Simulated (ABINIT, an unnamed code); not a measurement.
**Converging GW for AlBiO3 (R3c) in ABINIT**

Aim: raise bands and screening cutoff together for AlBiO3 (R3c) and follow gap and time.

Main program and level: ABINIT 10.8.3; LDA and many-body steps on it, plane waves.

## Step 1: Set-up

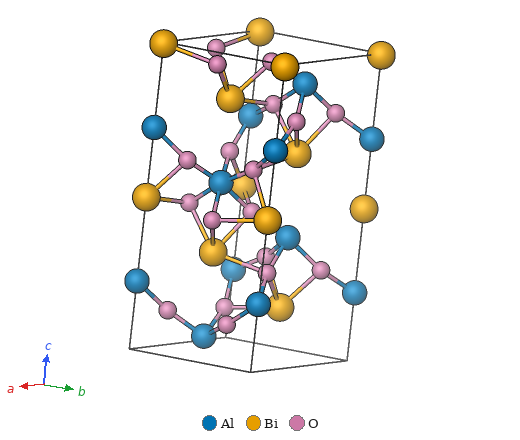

The starting structure, seen from a free direction (aluminium blue, bismuth orange, oxygen pink). This picture shows the conventional cell, with its axes. Bonds to atoms that aren't drawn are left out. Some periodic images of atoms are drawn too.

Coordinates:

```cif
data_structure
_symmetry_space_group_name_H-M 'P 1'
_symmetry_Int_Tables_number 1
_cell_length_a 5.4600
_cell_length_b 5.4600
_cell_length_c 5.4600
_cell_angle_alpha 59.457
_cell_angle_beta 59.457
_cell_angle_gamma 59.457
_cell_volume 113.68
loop_
_atom_site_label
_atom_site_type_symbol
_atom_site_fract_x
_atom_site_fract_y
_atom_site_fract_z
_atom_site_occupancy
Al1 Al 0.27861 0.27861 0.27861 1
Al2 Al 0.77861 0.77861 0.77861 1
Bi3 Bi 0.00558 0.00558 0.00558 1
Bi4 Bi 0.50558 0.50558 0.50558 1
O5 O 0.54987 0.08438 0.98505 1
O6 O 0.04987 0.48505 0.58438 1
O7 O 0.98505 0.54987 0.08438 1
O8 O 0.48505 0.58438 0.04987 1
O9 O 0.58438 0.04987 0.48505 1
O10 O 0.08438 0.98505 0.54987 1
```

The cell and positions are those that the Materials Project relaxed with its own functionals (PBE, PBE+U or r2SCAN), kept fixed. Spin-orbit coupling is left out unless a step names it.

## Step 2: Empty states on the mesh, 2×2×2 mesh, 250 bands

This step: ABINIT 10.8.3; DFT, LDA, plane waves, norm-conserving pseudopotentials.

The sums over transitions need many empty states on a uniform mesh; this step solves for them.

run.abi reads:

```
acell 3*1.0 Angstrom
rprim 
  2.707567034593 1.563214556293 4.476274562592
  -2.707567034593 1.563214556293 4.476274562592
  0.000000000000 -3.126429112520 4.476274562616
ntypat 3
znucl 13 83 8
natom 10
typat 1 1 2 2 3 3 3 3 3 3
xred 
  0.278610000000 0.278610000000 0.278610000000
  0.778610000000 0.778610000000 0.778610000000
  0.005585000000 0.005585000000 0.005585000000
  0.505585000000 0.505585000000 0.505585000000
  0.549875000000 0.084381000000 0.985051000000
  0.049875000000 0.485051000000 0.584381000000
  0.985051000000 0.549875000000 0.084381000000
  0.485051000000 0.584381000000 0.049875000000
  0.584381000000 0.049875000000 0.485051000000
  0.084381000000 0.985051000000 0.549875000000
pp_dirpath "pseudos"
pseudos "Al.upf, Bi.upf, O.upf"
ecut 42
ngkpt 2 2 2
nshiftk 1
shiftk 0 0 0
kptopt 1
chksymbreak 0
iscf -2
irdden 1
istwfk *1
nband 250
nbdbuf 22
tolwfr 1e-09
nstep 60
prtvol 0
indata_prefix "in"
outdata_prefix "out"
tmpdata_prefix "tmp"
```

Run with:

```bash
$ OMP_NUM_THREADS=1 mpirun -n 4 abinit run.abi > log
```

Numbers of over 12 decimals in the logs are rounded to 6 here.

Log:

```text
.Version 10.8.3 of ABINIT. v10.8.2 released Aug 2026.

 Symmetries : space group R3 c (#161); Bravais hR (rhombohedral)
[... echo of the input left out ...]
== DATASET  1 ==================================================================
-   mpi_nproc: 4, omp_nthreads: 1 (-1 if OMP is not activated)

--- !DatasetInfo
iteration_state: {dtset: 1, }
dimensions: {natom: 10, nkpt: 4, mband: 250, nsppol: 1, nspinor: 1, nspden: 1, mpw: 9984, }
cutoff_energies: {ecut:  42.0, pawecutdg:  -1.0, }
[...]
2.94009    2.94009    2.96502    2.97120    2.97120    2.98115    3.01255    3.01255
   3.02429    3.05985    3.05991    3.06886    3.07610    3.08642    3.08740    3.10545
   3.10754    3.11941
 prteigrs : prtvol=0 or 1, do not print more k-points.

== END DATASET(S) ==============================================================
================================================================================

 -outvars: echo values of variables after computation  --------
            nband         250
             nkpt           4
          spgroup         161
 [... the other variables as echoed above ...]

 Calculation completed.
```

Run time: 2.3 min. Hardware: 4 MPI ranks of Arm Neoverse V1, shared host; peak memory 0.53 GiB; 9.2 min of CPU time.

This step gave:

- gap: 2.979 eV
- k of the valence top: 0.5, 0.5, 0
- k of the conduction bottom: 0.5, 0.5, 0
- least direct gap: 2.979 eV
- k points computed: 4
- lowest point of the top converged band, above the valence top: 69.3371 eV

On this mesh the gap is 2.979 eV.

The density comes from a self-consistent run that is not shown.

## Step 3: Screening, 2×2×2 mesh, 67 bands, screening to 62.6 eV

The RPA dielectric matrix is built and inverted for each q.

This step: RPA screening on LDA, plane waves, norm-conserving pseudopotentials.

run.abi: that of step 2 with these lines changed.

```diff
@@ -28,10 +28,11 @@
 chksymbreak 0
-iscf -2
-irdden 1
 istwfk *1
-nband 250
-nbdbuf 22
-tolwfr 1e-09
-nstep 60
-prtvol 0
+occopt 1
+irdwfk 1
+optdriver 3
+nband 67
+ecuteps 2.3
+inclvkb 2
+awtr 1
+symchi 1
 indata_prefix "in"
```

Log:

```text
.Version 10.8.3 of ABINIT. v10.8.2 released Aug 2026.

 Symmetries : space group R3 c (#161); Bravais hR (rhombohedral)
[... echo of the input left out ...]
== DATASET  1 ==================================================================
-   mpi_nproc: 4, omp_nthreads: 1 (-1 if OMP is not activated)

--- !DatasetInfo
iteration_state: {dtset: 1, }
dimensions: {natom: 10, nkpt: 4, mband: 67, nsppol: 1, nspinor: 1, nspden: 1, mpw: 9984, }
cutoff_energies: {ecut:  42.0, pawecutdg:  -1.0, }
electrons: {nelect:   8.80000000E+01, charge:   0.00000000E+00, occopt:   1.00000000E+00, tsmear:   1.00000000E-02, }

 SCREENING: Calculation of the susceptibility and dielectric matrices

 Based on a program developped by R.W. Godby, V. Olevano, G. Onida, and L. Reining.
 Incorporated in ABINIT by V. Olevano, G.-M. Rignanese, and M. Torrent.
.Using double precision arithmetic ; gwpc =  8

[... cell and pseudopotentials left out ...]
--------------------------------------------------------------------------------

 ==== K-mesh for the wavefunctions ====
 Number of points in the irreducible wedge :     4
[... list of points left out ...]
 Together with  6 symmetry operations and time-reversal symmetry
 yields     8 points in the full Brillouin Zone.

 ==== Q-mesh for the screening function ====
 Number of points in the irreducible wedge :     4
[... list of points left out ...]
 Together with  6 symmetry operations and time-reversal symmetry
 yields     8 points in the full Brillouin Zone.

 setmesh: FFT mesh size selected  =    40x   40x   40
          total number of points  =        64000

 vcoul_init : cutoff-mode = AUXILIARY_FUNCTION
 q-points for optical limit:   1
     1)      0.000010    0.000020    0.000030

- screening: taking advantage of time-reversal symmetry
- Maximum band index for partially occupied states nbvw = 44
- Remaining bands to be divided among processors   nbcw = 23
- Number of bands treated by each node ~5

 Number of electrons calculated from density =   88.0000; Expected =   88.0000
 average of density, n =  0.114715
 r_s =    1.2767
 omega_plasma =   32.6712 [eV]

 calculating chi0 at frequencies [eV] :
  1    0.000000E+00    0.000000E+00
  2    0.000000E+00    3.267125E+01

--------------------------------------------------------------------------------
  q-point number  1        q = ( 0.000000, 0.000000, 0.000000) [r.l.u.]
--------------------------------------------------------------------------------
[... chi0 elements left out ...]
 For q-point:  0.000010 0.000020 0.000030
  dielectric constant =   7.5604
  dielectric constant without local fields =   8.1561

  Average fulfillment of the sum rule on Im[epsilon] for q-point    1 :     15.05  [%]
[... wings left out ...]
  q-point number  2        q = ( 0.500000, 0.000000, 0.000000) [r.l.u.]
--------------------------------------------------------------------------------
[... chi0 elements left out ...]
  Average fulfillment of the sum rule on Im[epsilon] for q-point    2 :     21.91  [%]

 [... 2 further q-points ...]
```

Wall time 21 s (4 MPI ranks); peak memory 1.5 GiB; 83 s of CPU time.

This step gave:

* ε∞ with local fields, on this mesh, along the program's q direction: 7.560
* the same without local fields: 8.156
* plasma frequency: 32.67 eV
* plane waves in the screening matrix: 137

Local fields lower ε∞ by 7 %. On a Γ-centred mesh this coarse the value itself is usually too large, while a short band sum pulls it down.

## Step 4: 67 bands, 62.6 eV

The self-energy is evaluated for the states that the input lists, and the levels follow from it, in one-shot runs by the linearised quasiparticle equation.

This step: G0W0 on LDA, plane waves, norm-conserving pseudopotentials.

run.abi: that of step 3 with these lines changed.

```diff
@@ -31,8 +31,17 @@
 irdwfk 1
-optdriver 3
+optdriver 4
 nband 67
+gwcalctyp 0
+ecutsigx 42
+symsigma 1
+nkptgw 2
+kptgw 
+  0.5000000000 0.5000000000 0.0000000000
+  0.0000000000 0.0000000000 0.0000000000
+bdgw 
+  43 46
+  42 46
 ecuteps 2.3
-inclvkb 2
-awtr 1
-symchi 1
+irdscr 1
+ppmodel 1
 indata_prefix "in"
```

Log:

```text
.Version 10.8.3 of ABINIT. v10.8.2 released Aug 2026.

 Symmetries : space group R3 c (#161); Bravais hR (rhombohedral)
[... echo of the input left out ...]
== DATASET  1 ==================================================================
-   mpi_nproc: 4, omp_nthreads: 1 (-1 if OMP is not activated)

--- !DatasetInfo
iteration_state: {dtset: 1, }
dimensions: {natom: 10, nkpt: 4, mband: 67, nsppol: 1, nspinor: 1, nspden: 1, mpw: 9984, }
cutoff_energies: {ecut:  42.0, pawecutdg:  -1.0, }
electrons: {nelect:   8.80000000E+01, charge:   0.00000000E+00, occopt:   1.00000000E+00, tsmear:   1.00000000E-02, }

 SIGMA: Calculation of the GW corrections

 Based on a program developped by R.W. Godby, V. Olevano, G. Onida, and L. Reining.
 Incorporated in ABINIT by V. Olevano, G.-M. Rignanese, and M. Torrent.
.Using double precision arithmetic ; gwpc =  8

[... cell and pseudopotentials left out ...]
--------------------------------------------------------------------------------

 ==== K-mesh for the wavefunctions ====
 Number of points in the irreducible wedge :     4
[... list of points left out ...]
 Together with  6 symmetry operations and time-reversal symmetry
 yields     8 points in the full Brillouin Zone.

 ==== Q-mesh for screening function ====
 Number of points in the irreducible wedge :     4
[... list of points left out ...]
 Together with  6 symmetry operations and time-reversal symmetry
 yields     8 points in the full Brillouin Zone.

 vcoul_init : cutoff-mode = AUXILIARY_FUNCTION
 q-points for optical limit:   1
     1)      0.000010    0.000020    0.000030
 setmesh: FFT mesh size selected  =    64x   64x   64
          total number of points  =       262144

 Number of electrons calculated from density =   88.0000; Expected =   88.0000
 average of density, n =  0.114715
 r_s =    1.2767
 omega_plasma =   32.6712 [eV]

 === KS Band Gaps ===
  >>>> For spin  1
   Minimum direct gap =   2.9794 [eV], located at k-point      :   0.5000  0.5000  0.0000
   Fundamental gap    =   2.9794 [eV], Top of valence bands at :   0.5000  0.5000  0.0000
                                       Bottom of conduction at :   0.5000  0.5000  0.0000
 SIGMA fundamental parameters:
 PLASMON POLE MODEL  1
 number of plane-waves for SigmaX                 9913
 number of plane-waves for SigmaC and W            137
 number of plane-waves for wavefunctions          9913
 number of bands                                    67
 number of independent spin polarizations            1
 number of spinorial components                      1
 number of k-points in IBZ                           4
 number of q-points in IBZ                           4
 number of symmetry operations                       6
 number of k-points in BZ                            8
 number of q-points in BZ                            8
 number of frequencies for dSigma/dE                 9
 frequency step for dSigma/dE [eV]                0.25
 number of omega for Sigma on real axis              0
 max omega for Sigma on real axis  [eV]           0.00
 zcut for avoiding poles [eV]                     0.10

 EPSILON^-1 parameters (SCR file):
 dimension of the eps^-1 matrix on file            137
 dimension of the eps^-1 matrix used               137
 number of plane-waves for wavefunctions          9913
 number of bands                                    67
 number of q-points in IBZ                           4
 number of frequencies                               2
 number of real frequencies                          1
 number of imag frequencies                          1

 matrix elements of self-energy operator (all in [eV])

 Perturbative Calculation

--- !SelfEnergy_ee
iteration_state: {dtset: 1, }
kpoint     : [   0.500,    0.500,    0.000, ]
spin       : 1
KS_gap     :    2.979
QP_gap     :    4.282
Delta_QP_KS:    1.303
data: !SigmaeeData |
     Band     E0 <VxcDFT>   SigX SigC(E0)      Z dSigC/dE  Sig(E)    E-E0       E
       43   7.073 -19.255 -23.644   4.958   0.771  -0.296 -18.817   0.439   7.512
       44   7.675 -19.286 -22.774   4.299   0.785  -0.274 -18.650   0.636   8.311
       45  10.654 -14.413 -10.190  -1.906   0.837  -0.195 -12.474   1.938  12.593
       46  12.364 -13.689  -8.621  -2.267   0.843  -0.186 -11.326   2.363  14.726

--- !SelfEnergy_ee
iteration_state: {dtset: 1, }
kpoint     : [   0.000,    0.000,    0.000, ]
spin       : 1
KS_gap     :    6.254
QP_gap     :    8.359
Delta_QP_KS:    2.105
data: !SigmaeeData |
     Band     E0 <VxcDFT>   SigX SigC(E0)      Z dSigC/dE  Sig(E)    E-E0       E
       42   7.407 -19.937 -24.560   5.160   0.767  -0.303 -19.525   0.412   7.819
       43   7.407 -19.937 -24.560   5.160   0.767  -0.303 -19.525   0.412   7.819
       44   7.558 -19.529 -23.909   4.933   0.771  -0.297 -19.103   0.426   7.984
       45  13.812 -15.512 -10.176  -2.290   0.831  -0.204 -12.982   2.531  16.342
       46  13.812 -15.512 -10.176  -2.290   0.831  -0.204 -12.982   2.531  16.342

== END DATASET(S) ==============================================================
================================================================================

 -outvars: echo values of variables after computation  --------
           etotal      0.0000000000E+00
            nband          67
             nkpt           4
          spgroup         161
 [... the other variables as echoed above ...]

 Calculation completed.
```

Wall time 6.3 s (4 MPI ranks); peak memory 1.1 GiB; 25 s of CPU time.

Numbers from this step:

```
G0W0 gap on the points computed              : 4.282 eV
starting gap on the mesh                     : 2.979 eV
k of the valence top                         : 0.5, 0.5, 0
k of the conduction bottom                   : 0.5, 0.5, 0
Z at the valence top                         : 0.785
Z at the conduction bottom                   : 0.837
least direct G0W0 gap on the computed points : 4.282 eV
```

The gap on the mesh goes from 2.98 eV to 4.28 eV, a correction of +1.30 eV.

## Step 5: Screening, 2×2×2 mesh, 119 bands, screening to 114.3 eV

This step: RPA screening on LDA, plane waves, norm-conserving pseudopotentials.

run.abi: that of step 4 with these lines changed.

```diff
@@ -31,17 +31,8 @@
 irdwfk 1
-optdriver 4
-nband 67
-gwcalctyp 0
-ecutsigx 42
-symsigma 1
-nkptgw 2
-kptgw 
-  0.5000000000 0.5000000000 0.0000000000
-  0.0000000000 0.0000000000 0.0000000000
-bdgw 
-  43 46
-  42 46
-ecuteps 2.3
-irdscr 1
-ppmodel 1
+optdriver 3
+nband 119
+ecuteps 4.2
+inclvkb 2
+awtr 1
+symchi 1
 indata_prefix "in"
```

Log:

```text
.Version 10.8.3 of ABINIT. v10.8.2 released Aug 2026.

 Symmetries : space group R3 c (#161); Bravais hR (rhombohedral)
[... echo of the input left out ...]
== DATASET  1 ==================================================================
-   mpi_nproc: 4, omp_nthreads: 1 (-1 if OMP is not activated)

--- !DatasetInfo
iteration_state: {dtset: 1, }
dimensions: {natom: 10, nkpt: 4, mband: 119, nsppol: 1, nspinor: 1, nspden: 1, mpw: 9984, }
cutoff_energies: {ecut:  42.0, pawecutdg:  -1.0, }
electrons: {nelect:   8.80000000E+01, charge:   0.00000000E+00, occopt:   1.00000000E+00, tsmear:   1.00000000E-02, }

 SCREENING: Calculation of the susceptibility and dielectric matrices

 Based on a program developped by R.W. Godby, V. Olevano, G. Onida, and L. Reining.
 Incorporated in ABINIT by V. Olevano, G.-M. Rignanese, and M. Torrent.
.Using double precision arithmetic ; gwpc =  8

[... cell and pseudopotentials left out ...]
--------------------------------------------------------------------------------

 ==== K-mesh for the wavefunctions ====
 Number of points in the irreducible wedge :     4
[... list of points left out ...]
 Together with  6 symmetry operations and time-reversal symmetry
 yields     8 points in the full Brillouin Zone.

 ==== Q-mesh for the screening function ====
 Number of points in the irreducible wedge :     4
[... list of points left out ...]
 Together with  6 symmetry operations and time-reversal symmetry
 yields     8 points in the full Brillouin Zone.

 setmesh: FFT mesh size selected  =    40x   40x   40
          total number of points  =        64000

 vcoul_init : cutoff-mode = AUXILIARY_FUNCTION
 q-points for optical limit:   1
     1)      0.000010    0.000020    0.000030

- screening: taking advantage of time-reversal symmetry
- Maximum band index for partially occupied states nbvw = 44
- Remaining bands to be divided among processors   nbcw = 75
- Number of bands treated by each node ~18

 Number of electrons calculated from density =   88.0000; Expected =   88.0000
 average of density, n =  0.114715
 r_s =    1.2767
 omega_plasma =   32.6712 [eV]

 calculating chi0 at frequencies [eV] :
  1    0.000000E+00    0.000000E+00
  2    0.000000E+00    3.267125E+01

--------------------------------------------------------------------------------
  q-point number  1        q = ( 0.000000, 0.000000, 0.000000) [r.l.u.]
--------------------------------------------------------------------------------
[... chi0 elements left out ...]
 For q-point:  0.000010 0.000020 0.000030
  dielectric constant =   7.6080
  dielectric constant without local fields =   8.4436

  Average fulfillment of the sum rule on Im[epsilon] for q-point    1 :     40.56  [%]
[... wings left out ...]
  q-point number  2        q = ( 0.500000, 0.000000, 0.000000) [r.l.u.]
--------------------------------------------------------------------------------
[... chi0 elements left out ...]
  Average fulfillment of the sum rule on Im[epsilon] for q-point    2 :     48.55  [%]

 [... 2 further q-points ...]
```

Wall time 61 s (4 MPI ranks); peak memory 1.8 GiB; 4.1 min of CPU time.

Numbers from this step:

```
ε∞ with local fields, on this mesh, along the program's q direction : 7.608
the same without local fields                                       : 8.444
plasma frequency                                                    : 32.67 eV
plane waves in the screening matrix                                 : 331
```

(Continued in part 2 of 2.)

[Paths, hosts, dates, memory and timing lines, banners, echoed tables and standing remarks are left out of the program output.]

[Logs are printed without paths, hosts, clocks, repeated set-up lines and the standing remarks that a program may print on its own settings, such as how far it seeks lower states.]

[Runs of the session that timed out or met a known fault of the program may be left out.]

[Hosts, paths, dates, database ids (printed as entryN), source tags and the programs' standing remarks are cut or masked in the printed files.]

[G0W0 gaps are taken among the corrected bands and points alone; a level outside them can change the order at an edge.]

[Where the unnamed code stands beside ABINIT at settings called matched, ABINIT's density can come from a denser mesh and the files from another edition; pairs whose starting gaps differed by over 0.03 eV were left out, so agreement reads better than it is.]
